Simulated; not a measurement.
# Optical response of a layer of AuI (model structure), part 2 of 3

A sheet has no bulk dielectric constant, so the results for AuI (model structure) are given per area. The structure is a model built here, which may or may not match a known phase.

DFT, PBE, plane-wave PAW, default files, scalar-relativistic, independent-particle optical response without local fields.

So far: Starting point; Relaxation.

**3. Ground state and bands**

The self-consistent density comes first; it also tells whether there is a gap, which decides the occupations and the need for a Drude term.

This step: DFT, PBE, plane-wave PAW, default files, scalar-relativistic, ground state.

The cell differs from the one that the last finished run ended in (c 30.795 → 19.110 Å).

input.yaml

```yaml
crystal:
  lattice:
    - [4.2176912722, 0.0, 0.0]
    - [0.0, 4.2176912722, 0.0]
    - [0.0, 0.0, 19.11]
  atoms:
    - { symbol: Au, position: [0.5, 0.0, 0.5] }
    - { symbol: Au, position: [0.0, 0.5, 0.5] }
    - { symbol: I, position: [0.0, 0.0, 0.3924541474] }
    - { symbol: I, position: [0.5, 0.5, 0.6075458526] }
kpoints:
  mp_grid: { grid: [6, 6, 1] }
  band_path:
    path: [[0.5, 0.5, 0.0], [0.0, 0.0, 0.0], [0.0, 0.5, 0.0], [0.5, 0.5, 0.0]]
    npoints: 20
scf:
  occupations: { method: fermi_dirac, width: 0.05 }
  n_extra_bands: 8
hamiltonian:
  xc: pbe
  pseudopotentials: { kind: paw }
output:
  forces: true
  stress: true
  populations: true
  write_bands: true
  write_density: true
  write_potential: true
  elf: true
  volumetric_format: npy
```

Started as:

```
$ dft run input.yaml --threads 4 --pin off --max-ram 8192MiB --backend cpu --events-out ev --progress --plain --runs-dir out
```

Numbers of over 12 decimals in the logs are rounded to 6 here.

Log:

```text
[...]
Crystal: 4 atoms, lattice volume = 339.946 Å³
Basis set: ecut = 420 eV, 6563 PW (Γ), exchange–correlation on 60×60×256 points (8 copies of the dense FFT grid, shifted against one another)
Bands: 44, of which v1, the nominal top of the filled ones, is band 36 counted from 1 (35 counted from 0)
Symmetry: 16 space group operations
[...]
k-points: 10 of 36
[...]
SCF iter   1: F=—  HF=-41324.078438 eV  |F-HF|=—  |Δ(HF+E_count)|=         —  Δρ=1.52e-3  dr2=3.27e-2  ethr=1.77e-3  ⟨swp⟩=11.9  Hψ=2249  notcnv=0  defer=7
[...]
SCF iter   7: F=-41324.076174 eV  HF=-41324.076174 eV  |F-HF|=5.21e-9  |Δ(HF+E_count)|=   9.96e-8  Δρ=2.22e-6  dr2=1.22e-8  ethr=1.39e-10  ⟨swp⟩=19.2  Hψ=3629  notcnv=0
SCF 1 converged in 7 iterations: F = -41324.076174 eV  dr2 = 1.22e-8
[...]
NSCF: frozen V_eff on 61 k-points
WARN: The output density's exchange-correlation potential varies sharply where the density is thin. Do not read a vacuum level from v_tot or v_xc, or from such a field of the output density. On a cell that repeats whose density bears no net charge and no dipole along the vacuum's axis use v_es (v_loc + v_h of the components); under efield.dipole_correction with no amplitude use v_es + v_field, which holds any externa [...]
SCF converged after 7 iterations
Free energy (F): -41324.076174 eV
[...]
Internal energy: -41324.076167 eV  (E = F + TS)
E sigma→0 (E₀):  -41324.076170 eV
Entropy (-TS):   -0.000007 eV (-0.002 meV/atom)
Fermi energy:    0.431758 eV
[...]
--- Forces (eV/Å), atoms counted from 1 ---
  atom   1  Au     0.00000000     0.00000000     0.00000000
  atom   2  Au     0.00000000     0.00000000    -0.00000000
  atom   3  I      0.00000000     0.00000000     0.00552983
  atom   4  I      0.00000000     0.00000000    -0.00552983
  max |Σ_I F_I| component: 8.33e-17 eV/Å
--- Stress (GPa, compression-positive) ---
       -0.017608       0.000000       0.000000
        0.000000      -0.017608       0.000000
        0.000000       0.000000      -0.010824
  P = ⅓ Tr σ = -0.0153 GPa (-0.153 kbar)
--- Band table (eV; the first three rows and the last of 10) ---
  k-point 0: bands = [... 32 lower, -1.2335, -0.9584, -0.1181, -0.1181, 0.8884, 3.8941, 3.9650, 4.7719, ... 4 higher]
  k-point 1: bands = [... 32 lower, -1.2442, -0.7842, -0.5597, -0.1276, 1.2386, 2.8635, 4.5869, 4.9514, ... 4 higher]
  k-point 2: bands = [... 32 lower, -1.0615, -0.9815, -0.5506, -0.1825, 1.5766, 1.7771, 5.3007, 5.3273, ... 4 higher]
  k-point 9: bands = [... 32 lower, -1.9215, -1.9215, -0.8117, -0.8117, 2.5587, 2.5587, 3.5839, 3.5839, ... 4 higher]
--- Löwdin populations: 4 sites ---
  site symbol       q [e]
     0     Au     18.6470
     1     Au     18.6470
     2      I     17.1844
     3      I     17.1844
  spilling = 0.004683 (of n_electrons = 72.000000)
```

Wall time 6.2 s (4 threads of Intel Xeon Platinum 8488C (Sapphire Rapids), shared host); peak memory 1 GiB; 23 s of CPU time.

Reading the cycles: dr2 is the Hartree energy of the density residual (eV), the measure of convergence; HF is the Harris–Foulkes estimate of the energy, which meets the free energy F at convergence.

This step gave:

```
free energy                  : -41324.0762 eV
Fermi energy                 : 0.4318 eV
gap by band count            : 1.006 eV
electrons                    : 72
symmetry operations          : 16
gap on the path              : 1.006 eV
least direct gap on the path : 1.006 eV
```

There is a gap, 1.01 eV on the path, so no carriers' term is needed. The cell is left with forces up to 0.01 eV/Å after its relaxation.

The electronic bands at the labelled points (eV, zero at the Fermi level; v1 is the highest filled band, c1 the lowest empty one):

```
point     v4     v3     v2     v1    c1    c2    c3    c4
    M  -2.35  -2.35  -1.24  -1.24  2.13  2.13  3.15  3.15
    Γ  -1.67  -1.39  -0.55  -0.55  0.46  3.46  3.53  4.34
    X  -1.50  -1.50  -0.76  -0.76  1.16  1.16  5.09  5.09
    M  -2.35  -2.35  -1.24  -1.24  2.13  2.13  3.15  3.15
```

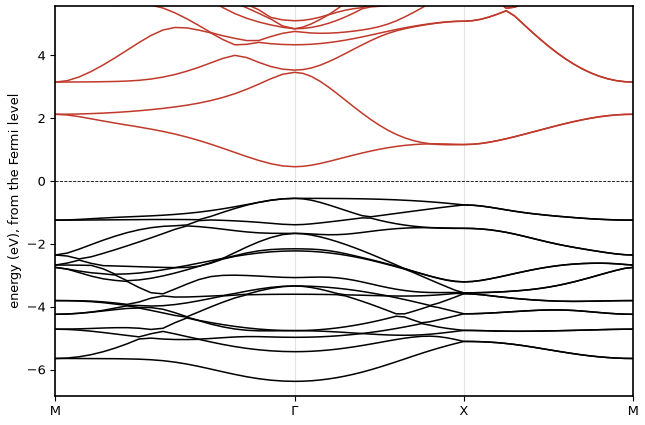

Electronic bands along the path; lines of filled and empty bands in two colours.

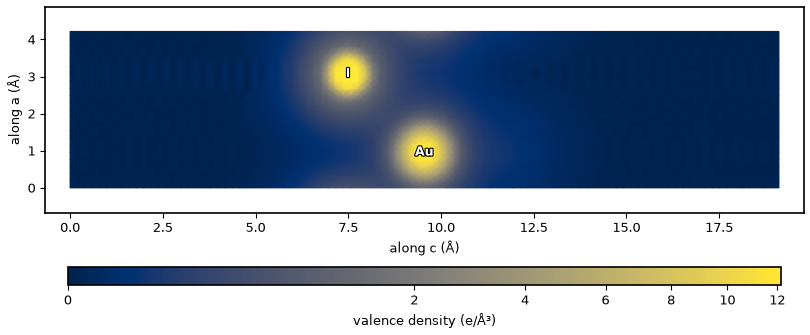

Valence density in the ca plane at fractional y = 0.000, with atoms of Au and I within 0.2 Å of it. It is the smooth field of the valence electrons, not physical close to the nuclei. The map starts off the cell's origin, so that atoms lie inside it. The colour scale is stretched toward low values.

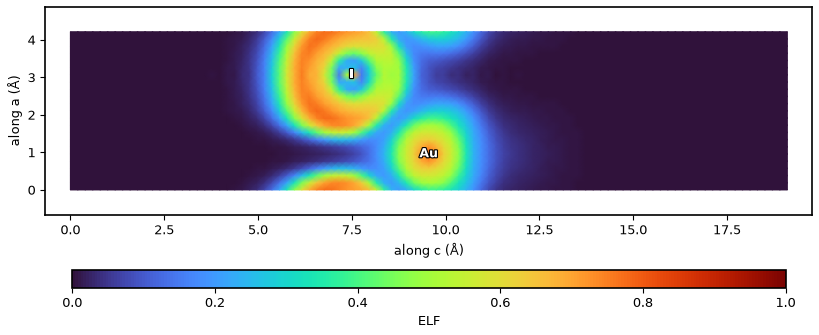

ELF in the ca plane at fractional y = 0.000, with atoms of Au and I within 0.2 Å of it. It is the smooth field of the valence electrons, not physical close to the nuclei. The map starts off the cell's origin, so that atoms lie inside it.

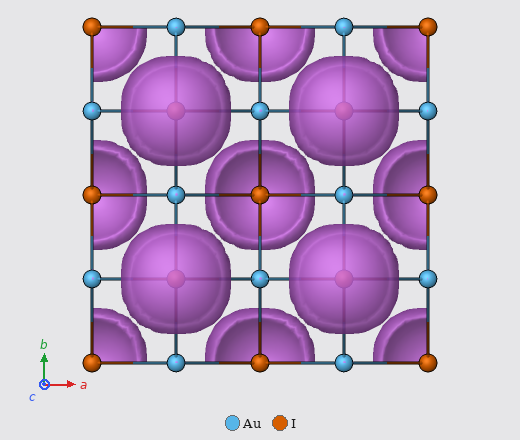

Surface of ELF = 0.7. 2×2×1 cells are drawn.

**4. Spectrum**

The spectrum is a sum over vertical transitions between filled and empty bands at the fixed density, so many empty bands are needed.

This step: DFT, PBE, plane-wave PAW, default files, scalar-relativistic, independent-particle optical response without local fields.

input.yaml, the sections that differ from step 3:

```yaml
kpoints:
  mp_grid: { grid: [6, 6, 1] }
scf:
  occupations: { method: fixed }
output:
  optics:
    e_range: [0, 12]
    de: 0.05
    sigma: 0.05
    nscf_kmesh: { grid: [12, 12, 1] }
    bands: { spectra_wanted_up_to: 12 }
# crystal, hamiltonian: as in step 3
```

Log:

```text
[...]
Crystal: 4 atoms, lattice volume = 339.946 Å³
Basis set: ecut = 420 eV, 6563 PW (Γ)
Bands: 44, of which v1, the nominal top of the filled ones, is band 36 counted from 1 (35 counted from 0)
Symmetry: 16 space group operations
[...]
k-points: 10 of 36
[...]
SCF iter   1: F=—  HF=-41324.078209 eV  |F-HF|=—  |Δ(HF+E_count)|=         —  Δρ=1.53e-3  dr2=3.31e-2  ethr=1.77e-3  ⟨swp⟩=5.4  Hψ=1546  notcnv=0  defer=59
[...]
SCF iter  10: F=-41324.076163 eV  HF=-41324.076163 eV  |F-HF|=8.00e-11  |Δ(HF+E_count)|=  6.55e-11  Δρ=2.74e-8  dr2=2.72e-12  ethr=1.00e-12  ⟨swp⟩=18.1  Hψ=2425  notcnv=0
SCF 1 converged in 10 iterations: F = -41324.076163 eV  dr2 = 2.72e-12
[...]
output.optics: what the bands over the 86 summed would add to eps1, eps2 and the energy-loss function is held between a lower and an upper bound (11 Lanczos steps). eps1, eps2 and their loss function (loss_summed_bands) are given on every row as the summed bands alone make them. Along an axis, on a row where the two bounds hold the loss function to about 1 % of the greater of itself and 0.5 % of |1/eps|, its cell (loss_completed) is given, with the completed eps1 and eps2 that it is formed of (a cell that is left empty reads nan in the table and null in the record). The two bounds hold it so along every axis on all 241 rows up to 12.000 eV. [rest of the remark cut]
SCF converged after 10 iterations
Free energy (F): -41324.076163 eV
[...]
Internal energy: -41324.076163 eV  (E = F + TS)
E sigma→0 (E₀):  -41324.076163 eV
Fermi energy:    -0.118079 eV
[...]
--- Band table (eV; the first three rows and the last of 10) ---
  k-point 0: bands = [... 32 lower, -1.2334, -0.9584, -0.1181, -0.1181, 0.8884, 3.8942, 3.9653, 4.7716, ... 4 higher]
  k-point 1: bands = [... 32 lower, -1.2441, -0.7842, -0.5597, -0.1276, 1.2386, 2.8636, 4.5875, 4.9513, ... 4 higher]
  k-point 2: bands = [... 32 lower, -1.0615, -0.9815, -0.5506, -0.1825, 1.5767, 1.7771, 5.3007, 5.3277, ... 4 higher]
  k-point 9: bands = [... 32 lower, -1.9214, -1.9214, -0.8117, -0.8117, 2.5588, 2.5588, 3.5840, 3.5840, ... 4 higher]
```

It took 40 s on 4 threads; peak memory 1.8 GiB.

Numbers from this step:

* static polarisability along x: 4.111 Å
* onset (0.5 % absorbance, or the direct gap if higher): 1.007 eV
* strongest absorbance peak: 5.811 eV
* peak absorbance: 25.64 %
* least direct gap on the mesh: 1.007 eV
* bands summed: 86
* spectra valid up to: 17.09 eV
* program's estimate of the k-sum error in Im epsilon: 0.06 %
* electrons in the f-sum: 28.67

The absorbance of the free sheet, E ∥ x or y has structure finer than the step of the table below, so its rows give means over 0.5 eV, whole bins alone (the curve runs from 0 to 12 eV). Peaks (eV: height): 3.75: 7.83, 4.45: 14.1, 5.80: 25.6.

Absorbance of the free sheet, E ∥ x or y against photon energy; means over each step:

```
photon energy (eV)  absorbance of the free sheet, E ∥ x or y (%)
               0.5                                             0
               1.0                                         0.764
               1.5                                          1.62
               2.0                                          1.97
               2.5                                         0.808
               3.0                                          2.74
               3.5                                          5.22
               4.0                                          6.15
               4.5                                          10.7
               5.0                                          12.5
               5.5                                          15.9
               6.0                                          21.2
               6.5                                          17.5
               7.0                                          13.0
               7.5                                          9.19
               8.0                                          7.35
               8.5                                          6.76
               9.0                                          7.45
               9.5                                          6.86
              10.0                                          7.34
              10.5                                          7.65
              11.0                                          7.18
              11.5                                          6.88
```

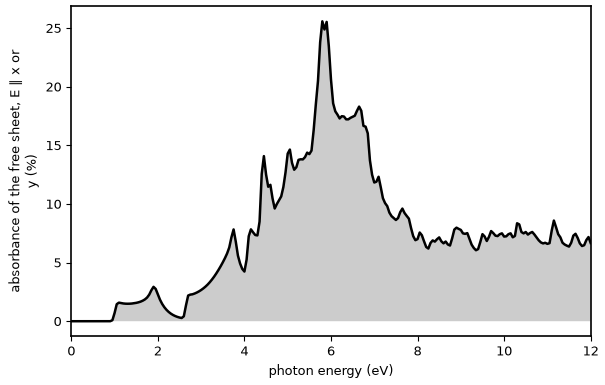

Absorbance of the free sheet, E ∥ x or y, plotted against photon energy.

The Im polarisability per area, E ∥ x or y has structure finer than the step of the table below, so its rows give means over 0.5 eV, whole bins alone (the curve runs from 0 to 12 eV). Peaks (eV: height): 1.90: 2.50, 3.75: 3.57, 4.45: 5.84, 5.80: 9.61.

The Im polarisability per area, E ∥ x or y by photon energy; means over each step:

```
photon energy (eV)  Im polarisability per area, E ∥ x or y (Å)
               0.5                                           0
               1.0                                        1.09
               1.5                                        1.73
               2.0                                        1.63
               2.5                                       0.502
               3.0                                        1.47
               3.5                                        2.47
               4.0                                        2.59
               4.5                                        4.22
               5.0                                        4.55
               5.5                                        5.49
               6.0                                        7.31
               6.5                                        5.21
               7.0                                        3.42
               7.5                                        2.13
               8.0                                        1.57
               8.5                                        1.34
               9.0                                        1.41
               9.5                                        1.22
              10.0                                        1.25
              10.5                                        1.24
              11.0                                        1.11
              11.5                                        1.01
```

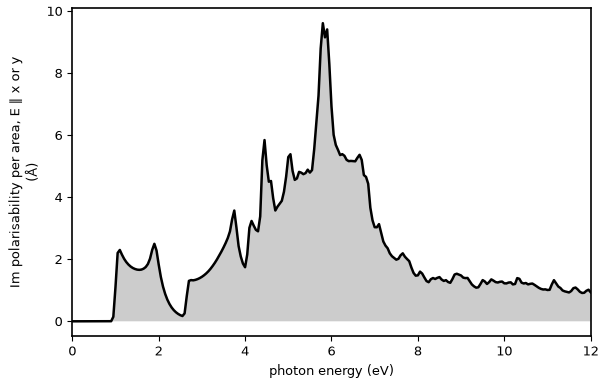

Im polarisability per area, E ∥ x or y against photon energy.

Re polarisability per area, E ∥ x or y against photon energy:

```
photon energy (eV)  Re polarisability per area, E ∥ x or y (Å)
                 0                                        4.11
                 1                                        6.38
                 2                                        2.34
                 3                                        4.33
                 4                                        4.38
                 5                                        3.81
                 6                                       -2.11
                 7                                       -2.58
                 8                                       -1.37
                 9                                      -0.857
                10                                      -0.631
                11                                      -0.556
                12                                      -0.724
```

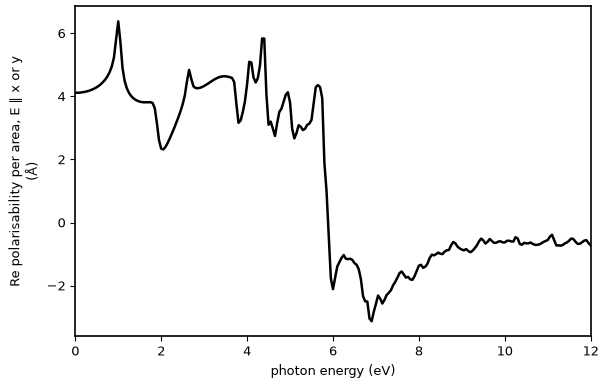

Re polarisability per area, E ∥ x or y against photon energy.

(Continued in part 3 of 3.)

[Logs are printed without paths, hosts, clocks, repeated set-up lines and the standing remarks that a program may print on its own settings, such as how far it seeks lower states.]

[Hosts, paths, dates, database ids (printed as entryN), source tags and the programs' standing remarks are cut or masked in the printed files.]
